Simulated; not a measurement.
**PtAu₂: geometry relaxation (part 1 of 2)**

- system: PtAu₂ (I4/mmm, 3 atoms in the cell)
- method: DFT PBE, scalar-relativistic, plane waves, PAW, no spin polarisation

The structure derives from an entry of the Crystallography Open Database. It belongs to a series of runs on one base structure; here: superlattice of 2 and 1 planes along [0 0 1].

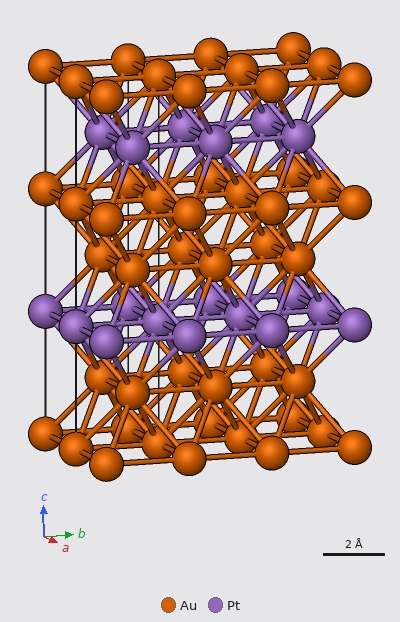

**Figure 1.** The input geometry (ball-and-stick view of the cell 2 times as large as that of the calculation, set on its symmetry axes, repeated 2 × 3 × 1, seen slightly off an axis).

Input file
```yaml
crystal:
  lattice:
    - [0.0, -2.8958966153, 0.0]
    - [2.8958966153, 0.0, 0.0]
    - [-1.4479483077, 1.4479483077, 6.1431244029]
  atoms:
    - { symbol: Au, position: [0.0, 0.0, 0.0] }
    - { symbol: Au, position: [0.6666666667, 0.6666666667, 0.3333333333] }
    - { symbol: Pt, position: [0.3333333333, 0.3333333333, 0.6666666667] }
basis:
  ecutwfc: 420
kpoints:
  mp_grid: { grid: [12, 12, 12] }
hamiltonian:
  xc: pbe
scf:
  occupations: { method: gaussian, width: 0.1 }
output:
  forces: true
  stress: true
  eigenvalues: true
  populations: true
relax:
  adjacent_minimum: "off"
  f_tol: 0.01
  max_steps: 45
  cell: { stress_tol: 0.05 }
```

Run on 2 threads of Intel Xeon (Granite Rapids), 192 GiB of memory available, shared host.

Command:
```bash
dft run input.yaml --threads 2 --pin off --max-ram 5120MiB --backend cpu --events-out ev --progress --plain --runs-dir out
```

The program's output
```
Engine: dft, x86_64-unknown-linux-gnu
Pseudopotentials: kind: paw
Pseudopotential: Au, paw, valence charge 19, recommended cutoff 420 eV (normal), Au.paw
Pseudopotential: Pt, paw, valence charge 18, recommended cutoff 420 eV (normal), Pt.paw
Functional definition: PBE
  parameter kappa = 0.804
  parameter beta = 0.06672455060314922
  exchange = pbe_x(kappa = kappa, mu = beta*pi^2/3)
  correlation = pbe_c(beta = beta)
Crystal: 3 atoms, lattice volume = 51.518 Å³
Basis set: ecut = 420 eV, 977 PW (Γ), exchange–correlation on 40×40×90 points (8 copies of the dense FFT grid, shifted against one another)
Bands: 34, of which v1, the nominal top of the filled ones, is band 28 counted from 1 (27 counted from 0)
Symmetry: 16 space group operations
Space group: I4/mmm (ITA 139), of the structure as read, at distance tolerance 3.7e-5 Å
k-points: 163 of 1728
Non-local potential: Au, projectors of the file, l = 0: 3, l = 1: 2, l = 2: 2, l = 3: 1
Non-local potential: Pt, projectors of the file, l = 0: 3, l = 1: 2, l = 2: 2, l = 3: 1
PAW form: soft (Blöchl's): semilocal exchange-correlation on the pseudo side does not see the compensation charge
PAW one-centre angular grid: Au, 590 points (default); XC on 64 Gauss nodes
PAW one-centre angular grid: Pt, 590 points (default); XC on 64 Gauss nodes
Initial density: superposition of atomic densities (neutral atoms: chi_scale 0, normalization atom), corrected by the library's trained network
Initial wavefunctions: pseudopotential atomic-orbital guess
Functional: x = pbe(κ = 0.804, μ = 0.2195149727645171), c = pbe(β = 0.06672455060314922)
SCF iter   1: F=—  HF=-38821.540666 eV  |F-HF|=—  |Δ(HF+E_count)|=         —  Δρ=4.05e-3  dr2=2.49e-3  ethr=1.77e-3  ⟨swp⟩=5.4  Hψ=18685  notcnv=0  defer=41
preconditioner: auto → Kerker (q_TF=auto, 2.766 Å⁻¹)  [metal: Δε(μ)=0.007 eV  Ē_g=9.978 eV  σ=0.100 eV  W_gap=0.04  n_scr=20 (ndim 8)  ℏωp=29.3 eV  f_vac=0.000  D(μ)=1.89/eV (n_scr^D=12)]
SCF iter   2: F=—  HF=-38821.543061 eV  |F-HF|=—  |Δ(HF+E_count)|=   2.40e-3  Δρ=2.10e-3  dr2=7.35e-4  ethr=4.44e-6  ⟨swp⟩=2.1  Hψ=9443  notcnv=0  defer=43
SCF iter   3: F=—  HF=-38821.543291 eV  |F-HF|=—  |Δ(HF+E_count)|=   2.30e-4  Δρ=1.99e-4  dr2=2.16e-5  ethr=1.31e-6  ⟨swp⟩=2.5  Hψ=8802  notcnv=0  defer=43
SCF iter   4: F=—  HF=-38821.543296 eV  |F-HF|=—  |Δ(HF+E_count)|=   4.81e-6  Δρ=5.14e-5  dr2=2.07e-6  ethr=3.87e-8  ⟨swp⟩=1.7  Hψ=6898  notcnv=0  defer=43
SCF iter   5: F=—  HF=-38821.543295 eV  |F-HF|=—  |Δ(HF+E_count)|=   1.97e-7  Δρ=1.52e-5  dr2=3.06e-7  ethr=3.69e-9  ⟨swp⟩=2.5  Hψ=8008  notcnv=0  defer=43
SCF iter   6: F=-38821.543295 eV  HF=-38821.543295 eV  |F-HF|=4.43e-9  |Δ(HF+E_count)|=   1.63e-8  Δρ=3.53e-6  dr2=8.18e-9  ethr=1.79e-10  ⟨swp⟩=7.2  Hψ=19121  notcnv=0
SCF 1 converged in 6 iterations: F = -38821.543295 eV  dr2 = 8.18e-9
  greatest PAW one-centre occupation: 1.000 electrons in one spin orbital (limit 2), on the Au atom at site 1 (counted from 0), in its partial waves of l = 0
relax step   1: F+E_penalty+E_count = -38821.54329546 eV  Δ(F+E_penalty+E_count) = +0.000e0 eV  max|allowed force component| = 4.475e-1 eV/Å  Δτ_max = 0.0000 Å  P = -0.940 GPa  Ω = 51.518 Å³  (6 SCF iters, dr2 threshold 1.00e-7 eV, accepted)
Crystal: 3 atoms, lattice volume = 50.598 Å³
Initial density: handed on by an earlier stage of this run
Initial wavefunctions: those handed on with the density
iter 1 solved again at ethr=6.35e-5 eV; its pass at ethr=3.10e-3 eV (dr2=3.56e-2 eV) is discarded
SCF iter   1: F=—  HF=-38821.516787 eV  |F-HF|=—  |Δ(HF+E_count)|=         —  Δρ=7.79e-3  dr2=3.95e-2  ethr=6.35e-5  ⟨swp⟩=1.1  Hψ=24751  notcnv=0
preconditioner: auto → Kerker (q_TF=auto, 2.775 Å⁻¹)  [metal: Δε(μ)=0.011 eV  Ē_g=10.121 eV  σ=0.100 eV  W_gap=0.06  n_scr=20 (ndim 8)  ℏωp=29.5 eV  f_vac=0.000  D(μ)=1.89/eV (n_scr^D=12)]
SCF iter   2: F=—  HF=-38821.511786 eV  |F-HF|=—  |Δ(HF+E_count)|=   5.00e-3  Δρ=4.53e-3  dr2=1.62e-2  ethr=6.35e-5  ⟨swp⟩=1.0  Hψ=5542  notcnv=0
SCF iter   3: F=—  HF=-38821.508722 eV  |F-HF|=—  |Δ(HF+E_count)|=   3.06e-3  Δρ=5.49e-4  dr2=2.52e-4  ethr=2.90e-5  ⟨swp⟩=2.0  Hψ=7683  notcnv=0
SCF iter   4: F=—  HF=-38821.508699 eV  |F-HF|=—  |Δ(HF+E_count)|=   2.35e-5  Δρ=1.33e-4  dr2=5.22e-5  ethr=4.50e-7  ⟨swp⟩=1.9  Hψ=6469  notcnv=0
SCF iter   5: F=—  HF=-38821.508692 eV  |F-HF|=—  |Δ(HF+E_count)|=   7.17e-6  Δρ=5.69e-5  dr2=3.98e-6  ethr=9.32e-8  ⟨swp⟩=1.2  Hψ=5677  notcnv=0
SCF iter   6: F=-38821.508691 eV  HF=-38821.508691 eV  |F-HF|=2.63e-8  |Δ(HF+E_count)|=   3.59e-7  Δρ=1.31e-5  dr2=7.78e-8  ethr=5.36e-10  ⟨swp⟩=3.7  Hψ=22857  notcnv=0
the search or the solves at the SCF's close seem to have found levels that the self-consistency loop had missed (the run counts 1). By its estimate they hold under 1e-12 electrons; where the run keeps them, the occupations were computed again with them
SCF 2 converged in 6 iterations: F = -38821.508691 eV  dr2 = 7.78e-8
relax step   2: F+E_penalty+E_count = -38821.50869124 eV  Δ(F+E_penalty+E_count) = +3.460e-2 eV  max|allowed force component| = 7.523e-1 eV/Å  Δτ_max = 0.0912 Å  P = +3.876 GPa  Ω = 50.598 Å³  energy of the carried Pulay correction = +3.263e-4 eV  (6 SCF iters, dr2 threshold 3.00e-7 eV, rejected (line search))
Crystal: 3 atoms, lattice volume = 51.521 Å³
iter 1 solved again at ethr=2.13e-5 eV; its pass at ethr=3.10e-3 eV (dr2=1.19e-2 eV) is discarded
SCF iter   1: F=—  HF=-38821.561069 eV  |F-HF|=—  |Δ(HF+E_count)|=         —  Δρ=4.71e-3  dr2=1.16e-2  ethr=2.13e-5  ⟨swp⟩=1.0  Hψ=24706  notcnv=0
preconditioner: auto → Kerker (q_TF=auto, 2.766 Å⁻¹)  [metal: Δε(μ)=0.008 eV  Ē_g=9.975 eV  σ=0.100 eV  W_gap=0.04  n_scr=20 (ndim 8)  ℏωp=29.3 eV  f_vac=0.000  D(μ)=1.92/eV (n_scr^D=12)]
SCF iter   2: F=—  HF=-38821.559401 eV  |F-HF|=—  |Δ(HF+E_count)|=   1.67e-3  Δρ=2.73e-3  dr2=4.55e-3  ethr=2.07e-5  ⟨swp⟩=1.0  Hψ=5542  notcnv=0
SCF iter   3: F=—  HF=-38821.558464 eV  |F-HF|=—  |Δ(HF+E_count)|=   9.37e-4  Δρ=2.91e-4  dr2=6.03e-5  ethr=8.12e-6  ⟨swp⟩=2.1  Hψ=7799  notcnv=0
SCF iter   4: F=—  HF=-38821.558465 eV  |F-HF|=—  |Δ(HF+E_count)|=   1.43e-6  Δρ=6.85e-5  dr2=1.17e-5  ethr=1.08e-7  ⟨swp⟩=1.8  Hψ=6541  notcnv=0
SCF iter   5: F=—  HF=-38821.558467 eV  |F-HF|=—  |Δ(HF+E_count)|=   1.47e-6  Δρ=3.00e-5  dr2=1.39e-6  ethr=2.10e-8  ⟨swp⟩=1.2  Hψ=5631  notcnv=0
SCF iter   6: F=—  HF=-38821.558468 eV  |F-HF|=—  |Δ(HF+E_count)|=   1.12e-6  Δρ=7.95e-6  dr2=3.71e-8  ethr=2.49e-9  ⟨swp⟩=2.2  Hψ=7531  notcnv=0
SCF iter   7: F=—  HF=-38821.558468 eV  |F-HF|=—  |Δ(HF+E_count)|=   1.70e-9  Δρ=2.21e-6  dr2=1.50e-9  ethr=6.62e-11  ⟨swp⟩=2.2  Hψ=8110  notcnv=0
SCF iter   8: F=—  HF=-38821.558468 eV  |F-HF|=—  |Δ(HF+E_count)|=  2.98e-10  Δρ=3.59e-7  dr2=5.41e-11  ethr=2.67e-12  ⟨swp⟩=2.1  Hψ=8916  notcnv=0
SCF iter   9: F=-38821.558468 eV  HF=-38821.558468 eV  |F-HF|=0.00e0  |Δ(HF+E_count)|=    0.00e0  Δρ=7.15e-8  dr2=2.11e-12  ethr=1.00e-12  ⟨swp⟩=5.0  Hψ=22603  notcnv=0
the search or the solves at the SCF's close seem to have found levels that the self-consistency loop had missed (the run counts 1). By its estimate they hold under 1e-12 electrons; where the run keeps them, the occupations were computed again with them
SCF 3 converged in 9 iterations: F = -38821.558468 eV  dr2 = 2.11e-12
relax step   3: F+E_penalty+E_count = -38821.55846799 eV  Δ(F+E_penalty+E_count) = -1.517e-2 eV  max|allowed force component| = 2.228e-2 eV/Å  Δτ_max = 0.0364 Å  P = -0.709 GPa  Ω = 51.521 Å³  energy of the carried Pulay correction = -1.372e-6 eV  (9 SCF iters, accepted)
Crystal: 3 atoms, lattice volume = 51.280 Å³
iter 1 solved again at ethr=1.34e-6 eV; its pass at ethr=3.10e-3 eV (dr2=7.50e-4 eV) is discarded
SCF iter   1: F=—  HF=-38821.559184 eV  |F-HF|=—  |Δ(HF+E_count)|=         —  Δρ=6.87e-4  dr2=7.93e-4  ethr=1.34e-6  ⟨swp⟩=2.6  Hψ=22653  notcnv=0
preconditioner: auto → Kerker (q_TF=auto, 2.769 Å⁻¹)  [metal: Δε(μ)=0.002 eV  Ē_g=10.011 eV  σ=0.100 eV  W_gap=0.01  n_scr=20 (ndim 8)  ℏωp=29.3 eV  f_vac=0.000  D(μ)=1.89/eV (n_scr^D=12)]
SCF iter   2: F=—  HF=-38821.559124 eV  |F-HF|=—  |Δ(HF+E_count)|=   6.00e-5  Δρ=3.77e-4  dr2=3.05e-4  ethr=1.34e-6  ⟨swp⟩=1.0  Hψ=5542  notcnv=0
SCF iter   3: F=—  HF=-38821.559084 eV  |F-HF|=—  |Δ(HF+E_count)|=   4.04e-5  Δρ=7.70e-5  dr2=1.57e-5  ethr=5.45e-7  ⟨swp⟩=1.0  Hψ=5543  notcnv=0
SCF iter   4: F=—  HF=-38821.559082 eV  |F-HF|=—  |Δ(HF+E_count)|=   2.15e-6  Δρ=2.72e-5  dr2=8.72e-7  ethr=2.80e-8  ⟨swp⟩=1.1  Hψ=5556  notcnv=0
iter 5 did not close the SCF: its close was put off for the readings that it lacked (scf_convergence_deferred on its scf_iter line)
SCF iter   5: F=-38821.559082 eV  HF=-38821.559082 eV  |F-HF|=2.28e-8  |Δ(HF+E_count)|=   1.66e-7  Δρ=8.42e-6  dr2=5.04e-8  ethr=1.56e-9  ⟨swp⟩=2.6  Hψ=7878  notcnv=0
SCF iter   6: F=-38821.559082 eV  HF=-38821.559082 eV  |F-HF|=8.00e-11  |Δ(HF+E_count)|=   1.98e-9  Δρ=1.89e-6  dr2=1.58e-9  ethr=8.99e-11  ⟨swp⟩=1.6  Hψ=16572  notcnv=0
SCF 4 converged in 6 iterations: F = -38821.559082 eV  dr2 = 1.58e-9
relax step   4: F+E_penalty+E_count = -38821.55908166 eV  Δ(F+E_penalty+E_count) = -6.137e-4 eV  max|allowed force component| = 6.809e-4 eV/Å  Δτ_max = 0.0027 Å  P = +0.057 GPa  Ω = 51.280 Å³  energy of the carried Pulay correction = +8.392e-5 eV  (6 SCF iters, dr2 threshold 3.00e-7 eV, accepted)
Crystal: 3 atoms, lattice volume = 51.301 Å³
iter 1 solved again at ethr=1.56e-8 eV; its pass at ethr=3.10e-3 eV (dr2=8.72e-6 eV) is discarded
SCF iter   1: F=—  HF=-38821.559091 eV  |F-HF|=—  |Δ(HF+E_count)|=         —  Δρ=8.60e-5  dr2=6.92e-6  ethr=1.56e-8  ⟨swp⟩=2.3  Hψ=22990  notcnv=0
preconditioner: auto → Kerker (q_TF=auto, 2.768 Å⁻¹)  [metal: Δε(μ)=0.007 eV  Ē_g=10.010 eV  σ=0.100 eV  W_gap=0.04  n_scr=20 (ndim 8)  ℏωp=29.3 eV  f_vac=0.000  D(μ)=1.91/eV (n_scr^D=12)]
SCF iter   2: F=—  HF=-38821.559092 eV  |F-HF|=—  |Δ(HF+E_count)|=   3.99e-7  Δρ=4.50e-5  dr2=2.50e-6  ethr=1.24e-8  ⟨swp⟩=1.0  Hψ=5542  notcnv=0
SCF iter   3: F=—  HF=-38821.559091 eV  |F-HF|=—  |Δ(HF+E_count)|=   3.56e-7  Δρ=7.94e-6  dr2=1.42e-7  ethr=4.47e-9  ⟨swp⟩=1.0  Hψ=5542  notcnv=0
iter 4 did not close the SCF: its close was put off for the readings that it lacked (scf_convergence_deferred on its scf_iter line)
SCF iter   4: F=-38821.559091 eV  HF=-38821.559091 eV  |F-HF|=9.66e-9  |Δ(HF+E_count)|=   2.79e-8  Δρ=3.22e-6  dr2=1.24e-8  ethr=2.53e-10  ⟨swp⟩=1.1  Hψ=5554  notcnv=0
iter 5 did not close the SCF: its close was put off for the readings that it lacked (scf_convergence_deferred on its scf_iter line)
SCF iter   5: F=-38821.559091 eV  HF=-38821.559091 eV  |F-HF|=4.00e-10  |Δ(HF+E_count)|=   2.66e-9  Δρ=9.78e-7  dr2=7.27e-10  ethr=2.21e-11  ⟨swp⟩=2.1  Hψ=7949  notcnv=0
SCF iter   6: F=-38821.559091 eV  HF=-38821.559091 eV  |F-HF|=2.91e-11  |Δ(HF+E_count)|=  8.73e-11  Δρ=2.52e-7  dr2=4.72e-11  ethr=1.30e-12  ⟨swp⟩=1.0  Hψ=15524  notcnv=0
SCF 5 converged in 6 iterations: F = -38821.559091 eV  dr2 = 4.72e-11
relax step   5: F+E_penalty+E_count = -38821.55909133 eV  Δ(F+E_penalty+E_count) = -9.675e-6 eV  max|allowed force component| = 7.322e-6 eV/Å  Δτ_max = 0.0001 Å  P = -0.015 GPa  Ω = 51.301 Å³  energy of the carried Pulay correction = +7.623e-5 eV  (6 SCF iters, dr2 threshold 4.91e-8 eV, accepted)
Crystal: 3 atoms, lattice volume = 51.320 Å³
iter 1 solved again at ethr=6.41e-8 eV; its pass at ethr=3.10e-3 eV (dr2=3.59e-5 eV) is discarded
SCF iter   1: F=—  HF=-38821.559118 eV  |F-HF|=—  |Δ(HF+E_count)|=         —  Δρ=2.03e-4  dr2=1.44e-5  ethr=6.41e-8  ⟨swp⟩=2.8  Hψ=23638  notcnv=0
preconditioner: auto → Kerker (q_TF=auto, 2.768 Å⁻¹)  [metal: Δε(μ)=0.007 eV  Ē_g=10.014 eV  σ=0.100 eV  W_gap=0.04  n_scr=20 (ndim 8)  ℏωp=29.3 eV  f_vac=0.000  D(μ)=1.91/eV (n_scr^D=12)]
SCF iter   2: F=—  HF=-38821.559121 eV  |F-HF|=—  |Δ(HF+E_count)|=   3.24e-6  Δρ=1.07e-4  dr2=4.88e-6  ethr=2.57e-8  ⟨swp⟩=1.0  Hψ=5542  notcnv=0
SCF iter   3: F=—  HF=-38821.559119 eV  |F-HF|=—  |Δ(HF+E_count)|=   2.24e-6  Δρ=1.18e-5  dr2=1.89e-7  ethr=8.72e-9  ⟨swp⟩=1.1  Hψ=5551  notcnv=0
SCF iter   4: F=—  HF=-38821.559119 eV  |F-HF|=—  |Δ(HF+E_count)|=   4.48e-8  Δρ=4.78e-6  dr2=2.72e-8  ethr=3.38e-10  ⟨swp⟩=2.1  Hψ=6934  notcnv=0
iter 5 did not close the SCF: its close was put off for the readings that it lacked (scf_convergence_deferred on its scf_iter line)
SCF iter   5: F=-38821.559119 eV  HF=-38821.559119 eV  |F-HF|=5.53e-10  |Δ(HF+E_count)|=   4.99e-9  Δρ=1.23e-6  dr2=9.81e-10  ethr=4.87e-11  ⟨swp⟩=2.4  Hψ=8811  notcnv=0
SCF iter   6: F=-38821.559119 eV  HF=-38821.559119 eV  |F-HF|=4.37e-11  |Δ(HF+E_count)|=  7.28e-11  Δρ=3.12e-7  dr2=8.52e-11  ethr=1.75e-12  ⟨swp⟩=1.7  Hψ=15654  notcnv=0
SCF 6 converged in 6 iterations: F = -38821.559119 eV  dr2 = 8.52e-11
relax step   6: F+E_penalty+E_count = -38821.55911860 eV  Δ(F+E_penalty+E_count) = -2.727e-5 eV  max|allowed force component| = 9.975e-4 eV/Å  Δτ_max = 0.0002 Å  P = -0.074 GPa  Ω = 51.320 Å³  energy of the carried Pulay correction = +6.962e-5 eV  (6 SCF iters, dr2 threshold 9.99e-9 eV, accepted)
Crystal: 3 atoms, lattice volume = 51.299 Å³
iter 1 solved again at ethr=2.27e-7 eV; its pass at ethr=3.10e-3 eV (dr2=1.27e-4 eV) is discarded
```

Time and hardware: the PBE cell relaxation behind this (3 atoms in its input) needed 27 s of wall time on 2 threads of Intel Xeon 6975P-C (Granite Rapids). The machine was shared, so the time is rough. The program was a development build.
